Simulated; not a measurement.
**InP (F-43m): spin-orbit coupling beyond the local functionals**

How far does spin-orbit coupling move the gap of InP (F-43m)?

Program: the unnamed code. Level of theory: density functionals with and without spin-orbit coupling, plane waves, PAW. Results are calculated unless marked as measured.

## 1. The structure

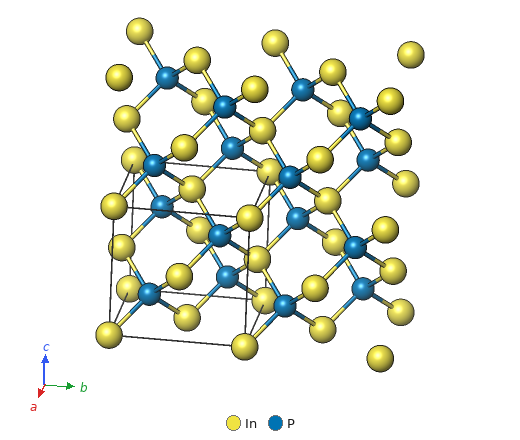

The cell as given, slightly off an axis (indium yellow, phosphorus blue). 1×2×2 cells are drawn. This picture shows the conventional cell, with its axes. Bonds to atoms that aren't drawn are left out. Some periodic images of atoms are drawn too.

The cell and positions come from the Crystallography Open Database and are kept as given unless a step says otherwise.

## 2. HSE06, 4×4×4 mesh

This step: DFT, HSE06, plane waves, PAW; PAW set soft_1.

File input.yaml:

```yaml
crystal:
  lattice:
    - [0.0, 2.93435, 2.93435]
    - [2.93435, 0.0, 2.93435]
    - [2.93435, 2.93435, 0.0]
  atoms:
    - { symbol: In, position: [0.0, 0.0, 0.0] }
    - { symbol: P, position: [0.25, 0.25, 0.25] }
kpoints:
  mp_grid: { grid: [4, 4, 4] }
  band_path:
    path:
      - [0.0, 0.0, 0.0]
      - [-0.5, -0.5, 0.0]
      - [-0.375, -0.375, 0.25]
      - [-0.375, 0.0, 0.375]
      - [0.0, 0.0, 0.5]
      - [-0.5, -0.25, 0.25]
    npoints: 1
hamiltonian:
  xc: hse06
  pseudopotentials: { kind: paw, paw: { folder: soft_1 } }
scf:
  occupations: { method: fixed }
  n_extra_bands: 4
output:
  eigenvalues: true
```

Run with:

```
$ dft run input.yaml --threads 3 --pin off --max-ram 92160MiB --backend cuda --events-out ev --progress --plain --runs-dir out --devices 1 --max-vram 13GiB
```

Numbers of over 12 decimals in the logs are rounded to 6 here.

Output:

```text
scf.n_extra_bands = 4 over 9 filled bands (N_el = 18.0): the run solves 13 bands
GPUs: using 1 of 1 available (devices: 1).
Engine: dft, x86_64-unknown-linux-gnu
Pseudopotentials: kind: paw
Pseudopotential: In, paw, valence charge 13, recommended cutoff 420 eV (normal), soft_1/In.paw
Pseudopotential: P, paw, valence charge 5, recommended cutoff 420 eV (normal), soft_1/P.paw
Functional definition: HSE06
  parameter a = 0.25
  parameter omega = 0.11/bohr
  exchange = pbe_x - a*pbe_x_sr(omega) + a*exact_x_sr(omega)
  correlation = pbe_c
davidson cushion auto → on  (no smearing: the cushion is to keep the highest requested band from converging to the state above it; pin scf.eigensolver.cushion to override)
device memory: the entry about to start is reckoned to put 0.8 GiB on a device that reports 53.6 GiB free (of which the cap on the GPU budget leaves the run 13.0 GiB)
GPU FFT provider: cuFFT
GPU libraries: cuBLAS 13.8.2, cuFFT 12.4.0, cuSOLVER 12.3.4
Crystal: 2 atoms, lattice volume = 50.532 Å³
Basis set: ecut = 420 eV, 965 PW (Γ)
Bands: 13, of which v1, the nominal top of the filled ones, is band 9 counted from 1 (8 counted from 0)
Symmetry: 24 space group operations
Space group: F-43m (ITA 216), of the structure as read, at distance tolerance 3.7e-5 Å
k-points: 8 of 64 (time reversal used)
Non-local potential: In, projectors of the file, l = 0: 2, l = 1: 2, l = 2: 2, l = 3: 1
Non-local potential: P, projectors of the file, l = 0: 2, l = 1: 2, l = 2: 1
PAW form: soft (Blöchl's): semilocal exchange-correlation on the pseudo side does not see the compensation charge
PAW frozen core: In, regenerated for the run's functional, and the local potential with it (the file was generated under x = pbe(κ = 0.804, μ = 0.219515), c = pbe(β = 0.066725))
PAW frozen core: P, regenerated for the run's functional, and the local potential with it (the file was generated under x = pbe(κ = 0.804, μ = 0.219515), c = pbe(β = 0.066725))
PAW one-centre angular grid: In, 590 points (default); XC on 64 Gauss nodes
PAW one-centre angular grid: P, 110 points (default); XC on 64 Gauss nodes
Initial density: superposition of atomic densities (chi_scale 0.1, normalization cell, long waves kept (reshape's long-wave potential 0.00 eV rms))
Initial wavefunctions: pseudopotential atomic-orbital guess
GPU buffer pool allocated for 27000 grid points (all kernels)
GPU transforms: local potential and band sums: pruned to the plane-wave sphere, on 27×27×27
Functional: x = pbe(κ = 0.804, μ = 0.219515), c = pbe(β = 0.066725), warm-up for x = pbe(κ = 0.804, μ = 0.219515) + 0.25 (exact − pbe) at short range (hse, ω = 0.207870 Å⁻¹), c = pbe(β = 0.066725); HSE06 as pw.x's `hse` composes it (authors' and Libxc's form: `xc: wpbeh`)
[...]
GPU libraries: cuBLAS 13.8.2, cuFFT 12.4.0, cuSOLVER 12.3.4
GPU buffer pool allocated for 27000 grid points (all kernels)
GPU transforms: local potential and band sums: pruned to the plane-wave sphere, on 27×27×27
Exchange kernel: α = 0.2500, screened, ω = 0.2079 Å⁻¹, Wigner–Seitz truncation, v(0) = 1031.6049 eV·Å³, q-mesh 4×4×4, nearest image of the exchange supercell L = 16.60 Å, pair-density grid 15×15×15, without the augmentation charges, whose exchange is taken in its separable form by FFT convolution over the k-point mesh (sized by the pseudopotential files, 24×24×24 at the most), smooth part of the exact exchange by density-matrix convolution in up to 1.20 GiB of GPU memory as planned if the GPU has room (build and FFT work areas not counted)
Frozen-core exchange: fock
SCF iter   1: F=—  HF=-6358.484186 eV  |F-HF|=—  |Δ(HF+E_count)|=         —  Δρ=3.10e-5  dr2=4.08e-7  ethr=3.14e-7  ⟨swp⟩=2.4  Hψ=244  notcnv=0
preconditioner: auto → none  [insulator: Δε(μ)=1.509 eV  Ē_g=16.714 eV  n_scr=14 (ndim 8)  ℏωp=22.2 eV  f_vac=0.019]
iter 2 solved again at ethr=2.17e-11 eV; its pass at ethr=1.65e-9 eV (dr2=3.90e-9 eV) is discarded
SCF iter   2: F=-6358.484186 eV  HF=-6358.484186 eV  |F-HF|=1.34e-9  |Δ(HF+E_count)|=   1.37e-7  Δρ=5.98e-6  dr2=3.70e-8  ethr=2.17e-11  ⟨swp⟩=4.1  Hψ=710  notcnv=0  defer=5
SCF 3 converged in 2 iterations: F = -6358.484186 eV  dr2 = 3.70e-8
hybrid outer 2: dexx = +1.774e-7 eV, tail = 1.01e-7 eV, Δε = 1.25e-3 eV (about 1.74e-4 eV left of the loop's levels)
device memory: the entry about to start is reckoned to put 0.3 GiB on a device that reports 47.8 GiB free (of which the cap on the GPU budget leaves the run 13.0 GiB)
NSCF: frozen V_eff on 6 k-points
hybrid SCF converged: 2 outer / 7 inner (+5 warm-up), last move |dexx| = 1.77e-7 eV, tail = 1.01e-7 eV
Stability not checked: this state was not tested for a lower state beside it, because the functional holds exact exchange (a hybrid, or Hartree-Fock), whose exchange loop this test does not read (fock_operator; see scf.lower_state_search)
Free energy (F): -6358.484187 eV
Frozen-core exchange: fock
Harris-Foulkes:  -6358.484187 eV  (|F-HF|=1.34e-9)
Internal energy: -6358.484187 eV  (E = F + TS)
E sigma→0 (E₀):  -6358.484187 eV
Fermi energy:    6.580454 eV
--- Per-component energies (eV) ---
  E_band       = -80.297219
  E_kinetic    = 288.238562
  E_local      = -1333.503864  (includes V_loc(G=0)·N_el)
  E_nonlocal   = 357.919472
  E_hartree    = 536.884330
  E_xc         = -172.862807
  E_vxc        = -120.775302  (∫ρ·V_xc dr)
  E_exx        = -40.523289  (= α·E_x^exact, valence–valence)
  E_paw        = -4775.965661  (= ΣΔE_a)
  E_vpaw       = -264.897184  (= ΣTr[D̂ρ^β])
  E_aug_tail   = 0.000157  (compensation charges beyond the density's cutoff)
  E_ewald      = -1219.106662
  E_core_change = 0.435575  (= ΣΔE_core)
  E_smearing   = -0.000000  (= −TS)
  E_closure    = -0.000000  (closes the sum)
  Σ components = -6358.484187   (vs F -6358.484187, Δ=9.09e-13)
--- Band table (eV; the first three rows and the last of 8) ---
  k-point 0: bands = [... 5 lower, -6.1100, 6.5805, 6.5805, 6.5805, 8.0893, 11.4944, 11.4944, 11.4944]
  k-point 1: bands = [... 5 lower, -5.3796, 2.9130, 5.9818, 5.9818, 9.1673, 12.2399, 12.2399, 12.8172]
  k-point 2: bands = [... 5 lower, -4.2493, 0.3627, 5.5262, 5.5262, 8.8461, 12.2291, 12.2291, 14.6105]
  k-point 7: bands = [... 5 lower, -3.4585, 0.5422, 3.3796, 3.4543, 11.6228, 11.9697, 13.0710, 13.6134]
```

Elapsed: 9.5 s, on 1 × NVIDIA H100 80GB HBM3 (shared by 6 runs) with 3 threads of AMD EPYC 7R13 (Zen 3), shared host; peak memory 1 GiB; 8.9 s of CPU time.

In the SCF lines HF is the Harris–Foulkes energy and dr2 the Hartree energy of the density residual, in eV; the loop may stop once dr2 is under the threshold and the program's other checks hold. Hψ counts applications of the Hamiltonian.

Numbers from this step:

| Item | Value |
| --- | --- |
| gap | 1.509 eV |
| valence top at | Γ |
| conduction bottom at | Γ |
| least direct gap | 1.509 eV |
| exact-exchange fraction | 0.25 |

The gap is direct, at Γ.

## 3. HSE06+SOC, 4×4×4 mesh

The many-body steps leave out spin-orbit coupling, so its effect is taken from a two-component run, with twice the bands.

This step: DFT, HSE06 with spin-orbit coupling, plane waves, PAW; PAW set soft_1.

input.yaml, the sections that differ from step 2:

```yaml
hamiltonian:
  xc: hse06
  pseudopotentials: { kind: paw_fr, paw: { folder: soft_1 } }
scf:
  occupations: { method: fermi_dirac, width: 0.02 }
  n_extra_bands: 8
magnetization:
  noncollinear: true
  spin_orbit: true
# crystal, kpoints, output: as in step 2
```

Output:

```text
[...]
GPUs: using 1 of 1 available (devices: 1).
[...]
non-collinear run that drives no moment, with spin-orbit: no starting moment large enough to seed its density (crystal.atoms[].spin), no starting occupations that ask for one, no magnetisation constraint and no magnetic field, so the semilocal B_xc is pinned to zero
[...]
GPU FFT provider: cuFFT
GPU libraries: cuBLAS 13.8.2, cuFFT 12.4.0, cuSOLVER 12.3.4
Crystal: 2 atoms, lattice volume = 50.532 Å³
Basis set: ecut = 420 eV, 965 PW (Γ)
Bands: 26, of which v1, the nominal top of the filled ones, is band 18 counted from 1 (17 counted from 0)
Symmetry: 24 space group operations + 24 with time reversal
[...]
k-points: 8 of 64 (time reversal used)
Projection manifold: j_resolved (fully-relativistic pseudo-atomic orbitals)
[...]
GPU buffer pool allocated for 27000 grid points (all kernels)
[...]
SCF iter   1: F=—  HF=-6356.087093 eV  |F-HF|=—  |Δ(HF+E_count)|=         —  Δρ=3.57e-2  dr2=9.25e-1  dr2_m=0.00e0 (ungated)  ethr=1.00e-1  |M|=0.00e0 ∫|m|=0.00e0 μB  |m|>n=0.0e0 m-floor=0.0e0 τ_xc=0.0e0  β_m=0.30  ⟨swp⟩=4.5  Hψ=794  notcnv=0
[...]
SCF iter   6: F=-6355.869547 eV  HF=-6355.869568 eV  |F-HF|=2.13e-5  |Δ(HF+E_count)|=   1.64e-5  Δρ=1.93e-4  dr2=2.97e-5  dr2_m=0.00e0 (ungated)  ethr=3.82e-7  |M|=0.00e0 ∫|m|=0.00e0 μB  |m|>n=0.0e0 m-floor=0.0e0 τ_xc=0.0e0  ⟨swp⟩=3.9  Hψ=463  notcnv=0  defer=2
SCF 1 stopped early in 6 iterations: F = -6355.869547 eV  dr2 = 2.97e-5
[...]
GPU FFT provider: cuFFT
GPU libraries: cuBLAS 13.8.2, cuFFT 12.4.0, cuSOLVER 12.3.4
Projection manifold: j_resolved (fully-relativistic pseudo-atomic orbitals)
[...]
GPU buffer pool allocated for 27000 grid points (all kernels)
[...]
Frozen-core exchange: fock
SCF iter   1: F=—  HF=-6356.511843 eV  |F-HF|=—  |Δ(HF+E_count)|=         —  Δρ=4.63e-3  dr2=6.94e-3  dr2_m=0.00e0 (ungated)  ethr=1.65e-6  |M|=0.00e0 ∫|m|=0.00e0 μB  |m|>n=0.0e0 m-floor=0.0e0 τ_xc=0.0e0  β_m=0.30  ⟨swp⟩=7.1  Hψ=1127  notcnv=0
[...]
SCF iter   7: F=-6356.514878 eV  HF=-6356.514878 eV  |F-HF|=4.20e-7  |Δ(HF+E_count)|=   5.67e-6  Δρ=2.63e-5  dr2=1.58e-6  dr2_m=0.00e0 (ungated)  ethr=4.19e-8  |M|=0.00e0 ∫|m|=0.00e0 μB  |m|>n=0.0e0 m-floor=0.0e0 τ_xc=0.0e0  ⟨swp⟩=3.0  Hψ=402  notcnv=0
SCF 2 stopped early in 7 iterations: F = -6356.514878 eV  dr2 = 1.58e-6
[...]
hybrid outer 1: dexx = +5.723e-3 eV, tail = 8.57e-6 eV
GPU FFT provider: cuFFT
GPU libraries: cuBLAS 13.8.2, cuFFT 12.4.0, cuSOLVER 12.3.4
Projection manifold: j_resolved (fully-relativistic pseudo-atomic orbitals)
GPU buffer pool allocated for 27000 grid points (all kernels)
[...]
Frozen-core exchange: fock
SCF iter   1: F=—  HF=-6356.514739 eV  |F-HF|=—  |Δ(HF+E_count)|=         —  Δρ=3.14e-5  dr2=7.00e-7  dr2_m=0.00e0 (ungated)  ethr=2.38e-7  |M|=0.00e0 ∫|m|=0.00e0 μB  |m|>n=0.0e0 m-floor=0.0e0 τ_xc=0.0e0  β_m=0.30  ⟨swp⟩=4.9  Hψ=525  notcnv=0
[...]
SCF iter   2: F=-6356.514739 eV  HF=-6356.514739 eV  |F-HF|=2.81e-9  |Δ(HF+E_count)|=   4.49e-8  Δρ=6.70e-6  dr2=2.97e-8  dr2_m=0.00e0 (ungated)  ethr=7.82e-11  |M|=0.00e0 ∫|m|=0.00e0 μB  |m|>n=0.0e0 m-floor=0.0e0 τ_xc=0.0e0  ⟨swp⟩=3.6  Hψ=983  notcnv=0
SCF 3 converged in 2 iterations: F = -6356.514739 eV  dr2 = 2.97e-8
[...]
NSCF: frozen V_eff on 6 k-points
[...]
Magnetization: |M| = 0.0000 μB,  M = (+0.0000, +0.0000, +0.0000) μB
Absolute magnetization: 0.0000 μB (∫|m|)
  site 0: m = (+0.0000, +0.0000, +0.0000) μB, |m| = 0.0000 μB  (R = 1.05 Å)
  site 1: m = (+0.0000, +0.0000, +0.0000) μB, |m| = 0.0000 μB  (R = 1.05 Å)
Free energy (F): -6356.514739 eV
Frozen-core exchange: fock
[...]
Internal energy: -6356.514739 eV  (E = F + TS)
E sigma→0 (E₀):  -6356.514739 eV
Fermi energy:    7.359794 eV
[...]
--- Band table (eV; the first three rows and the last of 8) ---
  k-point 0: bands = [... 14 lower, 6.6161, 6.6161, 6.6161, 6.6161, 8.0896, 8.0896, 11.1809, 11.1809, ... 4 higher]
  k-point 1: bands = [... 14 lower, 5.9231, 5.9231, 6.0247, 6.0389, 9.1636, 9.1636, 12.0962, 12.0962, ... 4 higher]
  k-point 2: bands = [... 14 lower, 5.4579, 5.4579, 5.5843, 5.5843, 8.8453, 8.8453, 12.1439, 12.1439, ... 4 higher]
  k-point 7: bands = [... 14 lower, 3.3009, 3.3796, 3.4467, 3.5224, 11.6204, 11.6253, 11.9570, 11.9832, ... 4 higher]
```

Elapsed: 23 s, on 1 × NVIDIA H100 80GB HBM3 (shared by 6 runs) with 3 threads; peak memory 1.3 GiB.

Numbers from this step:

```yaml
gap: 1.474 eV
valence_top_at: Γ
conduction_bottom_at: Γ
least_direct_gap: 1.474 eV
exact_exchange_fraction: 0.25
```

The gap stands −0.04 eV against HSE06.

## 4. Together

Times are wall times on 1 × NVIDIA H100 80GB HBM3 (shared by 6 runs) with 3 threads of AMD EPYC 7R13 (Zen 3), shared host, good to a factor of about two.

```
level  gap (eV)  with coupling (eV)  change (eV)   time  with coupling
HSE06      1.51                1.47        −0.04  9.5 s           23 s
```

## 5. Outcome

```json
{"HSE06": "1.51 eV", "HSE06+SOC": "1.47 eV"}
```

Spin-orbit coupling changes the gap by −0.04 eV and the least direct gap by −0.04 eV.

[Paths, hosts, dates, memory and timing lines, banners, echoed tables and standing remarks are left out of the program output.]

[Logs are printed without paths, hosts, clocks, repeated set-up lines and the standing remarks that a program may print on its own settings, such as how far it seeks lower states.]

[Runs of the session that timed out or met a known fault of the program may be left out.]

[Cells called generated may have been cut or substituted from an entry of the Crystallography Open Database or the Materials Project.]

[Hosts, paths, dates, database ids (printed as entryN), source tags and the programs' standing remarks are cut or masked in the printed files.]
